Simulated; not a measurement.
## Run report: CaZn2As2, single-point calculation

The run: single-point calculation of CaZn2As2 (P-3m1, 10 atoms in the cell). Method and program: DFT PBE, scalar-relativistic, plane waves, PAW, no spin polarisation.

The structure derives from an entry of the Crystallography Open Database. It belongs to a series of runs on one base structure; here: the host in the larger cell, on the changed cell's mesh. Figures and captions count atoms from 1; the log counts them from 0 in places.

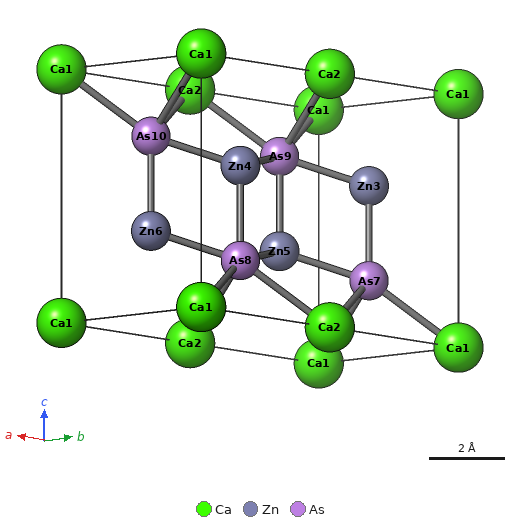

Figure 1. The structure (ball-and-stick view of the cell of the calculation, seen at an oblique angle; atoms are numbered from 1 in the order of the input). An atom can appear more than once, as a periodic image. Near neighbours in the periodic cell (some may lie outside the picture): Ca has 6 As at 3.02 Å; Zn has 4 As at 2.54 to 2.63 Å; As has 3 Ca at 3.02 Å and 4 Zn at 2.54 to 2.63 Å.

## The input
```yaml
crystal:
  lattice:
    - [8.3761031548, 0.0, 0.0]
    - [-2.0940257887, 3.6269590584, 0.0]
    - [0.0, 0.0, 7.0292857739]
  atoms:
    - { symbol: Ca, position: [0.0, 0.0, 0.0] }
    - { symbol: Ca, position: [0.5, 0.0, 0.0] }
    - { symbol: Zn, position: [0.1666666667, 0.6666666667, 0.6315368027] }
    - { symbol: Zn, position: [0.6666666667, 0.6666666667, 0.6315368027] }
    - { symbol: Zn, position: [0.3333333333, 0.3333333333, 0.3684631973] }
    - { symbol: Zn, position: [0.8333333333, 0.3333333333, 0.3684631973] }
    - { symbol: As, position: [0.1666666667, 0.6666666667, 0.2578392114] }
    - { symbol: As, position: [0.6666666667, 0.6666666667, 0.2578392114] }
    - { symbol: As, position: [0.3333333333, 0.3333333333, 0.7421607886] }
    - { symbol: As, position: [0.8333333333, 0.3333333333, 0.7421607886] }
basis:
  ecutwfc: 420
kpoints:
  mp_grid: { grid: [8, 8, 4] }
hamiltonian:
  xc: pbe
scf:
  occupations: { method: gaussian, width: 0.1 }
output:
  forces: true
  stress: true
  eigenvalues: true
```

Launched with:
```bash
dft run input.yaml --threads 2 --pin off --max-ram 5120MiB --backend cpu --events-out ev --progress --plain --runs-dir out
```

## Output
```
Engine: dft, x86_64-unknown-linux-gnu
Pseudopotentials: kind: paw
Pseudopotential: Ca, paw, valence charge 10, recommended cutoff 420 eV (normal), Ca.paw
Pseudopotential: Zn, paw, valence charge 12, recommended cutoff 420 eV (normal), Zn.paw
Pseudopotential: As, paw, valence charge 15, recommended cutoff 420 eV (normal), As.paw
Functional definition: PBE
  parameter kappa = 0.804
  parameter beta = 0.06672455060314922
  exchange = pbe_x(kappa = kappa, mu = beta*pi^2/3)
  correlation = pbe_c(beta = beta)
Crystal: 10 atoms, lattice volume = 213.548 Å³
Basis set: ecut = 420 eV, 4127 PW (Γ), exchange–correlation on 120×60×96 points (8 copies of the dense FFT grid, shifted against one another)
Bands: 77, of which v1, the nominal top of the filled ones, is band 64 counted from 1 (63 counted from 0)
Symmetry: 8 space group operations
Space group: P-3m1 (ITA 164), of the structure as read, at distance tolerance 6.0e-5 Å
k-points: 90 of 256
Non-local potential: Ca, projectors of the file, l = 0: 3, l = 1: 2, l = 2: 2
Non-local potential: Zn, projectors of the file, l = 0: 2, l = 1: 2, l = 2: 3, l = 3: 1
Non-local potential: As, projectors of the file, l = 0: 2, l = 1: 2, l = 2: 3, l = 3: 1
PAW form: soft (Blöchl's): semilocal exchange-correlation on the pseudo side does not see the compensation charge
PAW one-centre angular grid: Ca, 110 points (default); XC on 64 Gauss nodes
PAW one-centre angular grid: Zn, 590 points (default); XC on 64 Gauss nodes
PAW one-centre angular grid: As, 590 points (default); XC on 64 Gauss nodes
Initial density: superposition of atomic densities (neutral atoms: chi_scale 0, normalization atom), corrected by the library's trained network
Initial wavefunctions: pseudopotential atomic-orbital guess
Functional: x = pbe(κ = 0.804, μ = 0.2195149727645171), c = pbe(β = 0.06672455060314922)
SCF iter   1: F=—  HF=-36340.998266 eV  |F-HF|=—  |Δ(HF+E_count)|=         —  Δρ=1.78e-3  dr2=1.07e-2  ethr=1.77e-3  ⟨swp⟩=9.0  Hψ=29793  notcnv=0  defer=2
preconditioner: auto → Resta (q_TF=auto, 2.505 Å⁻¹)  ε∞=5.1  [insulator: Δε(μ)=0.367 eV  Ē_g=11.514 eV  σ=0.100 eV  W_gap=0.99  n_scr=66 (ndim 8)  ℏωp=23.3 eV  f_vac=0.026  D(μ)=0.01/eV (n_scr^D=0)  ε∞_Penn≈5.1]
SCF iter   2: F=—  HF=-36340.998735 eV  |F-HF|=—  |Δ(HF+E_count)|=   4.69e-4  Δρ=1.08e-3  dr2=3.36e-3  ethr=8.36e-6  ⟨swp⟩=2.1  Hψ=11147  notcnv=0  defer=4
SCF iter   3: F=—  HF=-36340.999374 eV  |F-HF|=—  |Δ(HF+E_count)|=   6.40e-4  Δρ=8.21e-4  dr2=1.06e-3  ethr=2.63e-6  ⟨swp⟩=2.0  Hψ=9522  notcnv=0
automatic band count: iteration 3 solves 74 bands in place of 77: the levels show a gap, and the empty bands left out lie too high to hold charge; the band table lists the bands solved (type scf.n_extra_bands for more)
SCF iter   4: F=—  HF=-36340.999020 eV  |F-HF|=—  |Δ(HF+E_count)|=   3.54e-4  Δρ=2.16e-4  dr2=1.30e-4  ethr=8.27e-7  ⟨swp⟩=2.0  Hψ=9177  notcnv=0
SCF iter   5: F=—  HF=-36340.999055 eV  |F-HF|=—  |Δ(HF+E_count)|=   3.45e-5  Δρ=8.79e-5  dr2=2.40e-5  ethr=1.02e-7  ⟨swp⟩=2.0  Hψ=9137  notcnv=0
SCF iter   6: F=—  HF=-36340.998953 eV  |F-HF|=—  |Δ(HF+E_count)|=   1.02e-4  Δρ=1.92e-5  dr2=9.41e-7  ethr=1.87e-8  ⟨swp⟩=2.0  Hψ=9972  notcnv=0
SCF iter   7: F=—  HF=-36340.998954 eV  |F-HF|=—  |Δ(HF+E_count)|=   1.18e-6  Δρ=6.95e-6  dr2=1.71e-7  ethr=7.35e-10  ⟨swp⟩=2.0  Hψ=11877  notcnv=0
SCF iter   8: F=-36340.998955 eV  HF=-36340.998955 eV  |F-HF|=3.58e-8  |Δ(HF+E_count)|=   5.57e-8  Δρ=2.93e-6  dr2=3.25e-8  ethr=7.81e-11  ⟨swp⟩=8.3  Hψ=28050  notcnv=0
SCF 1 converged in 8 iterations: F = -36340.998955 eV  dr2 = 3.25e-8
  greatest PAW one-centre occupation: 0.999 electrons in one spin orbital (limit 2), on the As atom at site 9 (counted from 0), in its partial waves of l = 2
```

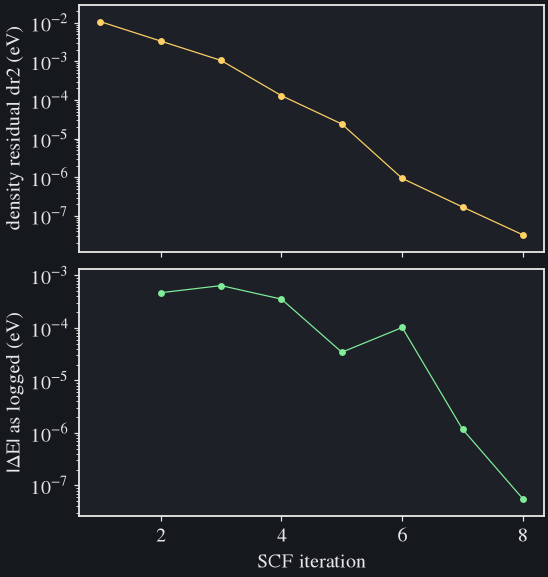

Figure 2. Convergence of the self-consistent field: density residual dr2 and size of the energy change against the SCF iteration. The residual falls at every step.

```
SCF converged after 8 iterations
Free energy (F): -36340.998955 eV
Harris-Foulkes:  -36340.998955 eV  (|F-HF|=3.58e-8)
Internal energy: -36340.998938 eV  (E = F + TS)
E sigma→0 (E₀):  -36340.998946 eV
Entropy (-TS):   -0.000017 eV (-0.002 meV/atom)
Fermi energy:    9.306133 eV
--- Per-component energies (eV) ---
  E_band       = -1114.447713
  E_kinetic    = 1495.149768
  E_local      = -16017.372603  (includes V_loc(G=0)·N_el)
  E_nonlocal   = -102.106809
  E_hartree    = 7583.691335
  E_xc         = -1142.296382
  E_vxc        = -870.372815  (∫ρ·V_xc dr)
  E_paw        = -16367.997746  (= ΣΔE_a)
  E_vpaw       = -787.125245  (= ΣTr[D̂ρ^β])
  E_aug_tail   = -0.001341  (compensation charges beyond the density's cutoff)
  E_ewald      = -11790.065159
  E_smearing   = -0.000017  (= −TS)
  E_closure    = 0.000000  (closes the sum)
  Σ components = -36340.998955   (vs F -36340.998955, Δ=0.00e0)
--- Forces (eV/Å), atoms counted from 1 ---
  atom   1  Ca     0.00000000     0.00000000     0.00000000
  atom   2  Ca     0.00000000     0.00000000     0.00000000
  atom   3  Zn     0.00028407     0.00016401    -0.00496933
  atom   4  Zn     0.00028407     0.00016401    -0.00496933
  atom   5  Zn    -0.00028407    -0.00016401     0.00496933
  atom   6  Zn    -0.00028407    -0.00016401     0.00496933
  atom   7  As     0.00008689     0.00005017     0.00175766
  atom   8  As     0.00008689     0.00005017     0.00175766
  atom   9  As    -0.00008689    -0.00005017    -0.00175766
  atom  10  As    -0.00008689    -0.00005017    -0.00175766
  max |Σ_I F_I| component: 1.47e-17 eV/Å
--- Stress (GPa, compression-positive) ---
        0.004605      -0.010274      -0.001668
       -0.010274       0.016469      -0.000963
       -0.001668      -0.000963       0.007135
  P = ⅓ Tr σ = 0.0094 GPa (0.094 kbar)
--- Band table (eV; the first three rows and the last of 90) ---
  k-point 0: bands = ["-32.0596", "-32.0556", "-25.9614", "-25.9613", "-25.9612", "-25.9612", "-25.9611", "-25.9611", "-25.9607", "-25.9604", "-25.9505", "-25.9504", "-25.9501", "-25.9500", "-25.9494", "-25.9494", "-25.9493", "-25.9490", "-25.9490", "-25.9490", "-25.9487", "-25.9485", "-13.1286", "-13.1221", "-13.1031", "-13.0721", "-13.0566", "-13.0564", "-2.9010", "-1.8267", "-1.8186", "-1.5808", "1.6309", "1.6310", "1.6838", "1.6839", "1.7320", "1.7437", "1.7631", "1.8005", "1.8520", "1.8825", "1.8827", "1.8849", "1.9056", "1.9284", "1.9715", "2.0045", "2.0724", "2.0815", "2.0817", "2.1481", "3.5477", "3.7487", "4.4613", "5.9423", "6.7080", "6.8602", "7.6609", "7.7576", "7.7578", "9.0414", "9.1065", "9.1068", "9.4949", "9.8095", "9.9873", "11.2417", "11.6494", "11.7056", "11.7056", "11.7517", "12.4263", "12.4263"]
  k-point 1: bands = ["-32.0596", "-32.0556", "-25.9614", "-25.9614", "-25.9613", "-25.9611", "-25.9611", "-25.9610", "-25.9607", "-25.9604", "-25.9505", "-25.9504", "-25.9501", "-25.9501", "-25.9494", "-25.9493", "-25.9492", "-25.9491", "-25.9490", "-25.9489", "-25.9488", "-25.9486", "-13.1285", "-13.1222", "-13.1031", "-13.0721", "-13.0566", "-13.0564", "-2.7972", "-1.9802", "-1.8321", "-1.5545", "1.6277", "1.6277", "1.6854", "1.6855", "1.7055", "1.7445", "1.7623", "1.7752", "1.8007", "1.8523", "1.8853", "1.8854", "1.9032", "1.9219", "1.9848", "2.0112", "2.0735", "2.0798", "2.0800", "2.1518", "3.5413", "4.1870", "4.2301", "6.1974", "6.6457", "7.3634", "7.7629", "7.7815", "7.9009", "7.9012", "8.8173", "8.8176", "9.5371", "9.9901", "10.7245", "10.9505", "11.5512", "11.7607", "11.7607", "11.8310", "12.2687", "12.6405"]
  k-point 2: bands = ["-32.0596", "-32.0556", "-25.9614", "-25.9614", "-25.9613", "-25.9611", "-25.9610", "-25.9610", "-25.9606", "-25.9605", "-25.9505", "-25.9505", "-25.9501", "-25.9501", "-25.9494", "-25.9492", "-25.9492", "-25.9491", "-25.9489", "-25.9489", "-25.9488", "-25.9487", "-13.1285", "-13.1224", "-13.1032", "-13.0721", "-13.0566", "-13.0564", "-2.6345", "-2.1912", "-1.8433", "-1.5303", "1.6245", "1.6246", "1.6837", "1.6869", "1.6870", "1.7004", "1.7406", "1.7616", "1.8008", "1.8526", "1.8880", "1.8881", "1.9006", "1.9168", "1.9875", "2.0149", "2.0746", "2.0781", "2.0783", "2.1559", "3.5926", "3.9076", "4.8779", "6.4879", "6.5922", "6.8117", "7.8578", "7.8844", "8.2893", "8.2896", "8.3061", "8.3063", "9.5926", "10.2702", "10.6659", "10.7797", "11.0054", "11.2857", "11.7108", "11.7108", "12.6700", "12.7787"]
  k-point 89: bands = ["-32.0556", "-32.0556", "-25.9611", "-25.9611", "-25.9610", "-25.9610", "-25.9609", "-25.9609", "-25.9606", "-25.9606", "-25.9502", "-25.9502", "-25.9501", "-25.9501", "-25.9492", "-25.9492", "-25.9491", "-25.9491", "-25.9489", "-25.9489", "-25.9488", "-25.9488", "-13.1141", "-13.1141", "-13.1037", "-13.1037", "-13.0862", "-13.0862", "-1.8243", "-1.8243", "-1.5718", "-1.5718", "1.7053", "1.7053", "1.7313", "1.7313", "1.7563", "1.7563", "1.8039", "1.8039", "1.8483", "1.8483", "1.8637", "1.8637", "1.9157", "1.9157", "2.0297", "2.0297", "2.0520", "2.0520", "2.1743", "2.1743", "3.9885", "3.9885", "4.1573", "4.1573", "5.7584", "5.7584", "6.6185", "6.6185", "6.8902", "6.8902", "7.6189", "7.6189", "10.8283", "10.8283", "10.9651", "10.9651", "12.3903", "12.3903", "13.0186", "13.0186", "13.0608", "13.0608"]
```

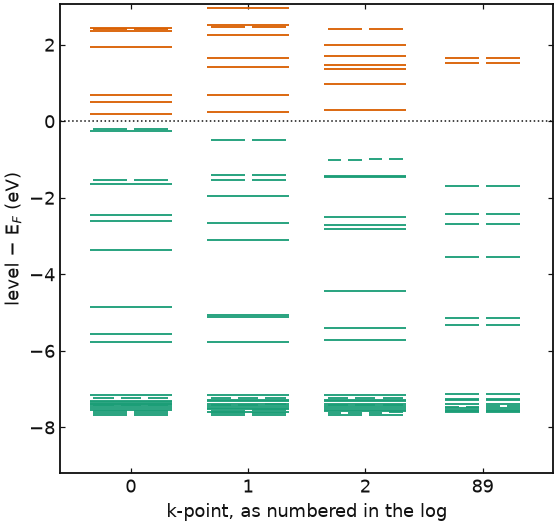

Figure 3. Kohn–Sham levels near the Fermi level (dotted) at the few k-points that the log prints; levels within 0.02 eV of each other stand side by side. Among these points the highest filled and lowest empty levels are 0.39 eV apart, which is the gap on the mesh.

## Results in brief

```json
{"quantity": "outcome", "value": "converged"}
{"quantity": "space group (tolerance 0.01 Å)", "value": "P-3m1 (164)"}
{"quantity": "electrons treated", "value": "128"}
{"quantity": "free energy", "value": "−36340.9990 eV"}
{"quantity": "Fermi energy", "value": "9.306 eV"}
{"quantity": "gap on the k-point mesh", "value": "0.39 eV"}
{"quantity": "pressure", "value": "0.01 GPa"}
{"quantity": "largest force (length of the vector)", "value": "0.005 eV/Å"}
{"quantity": "hardware", "value": "2 threads of AMD EPYC (Zen 3), 16 GiB of memory available, shared host"}
{"quantity": "wall time", "value": "41 s (CPU time 81 s)"}
{"quantity": "peak memory", "value": "1.2 GiB"}
```
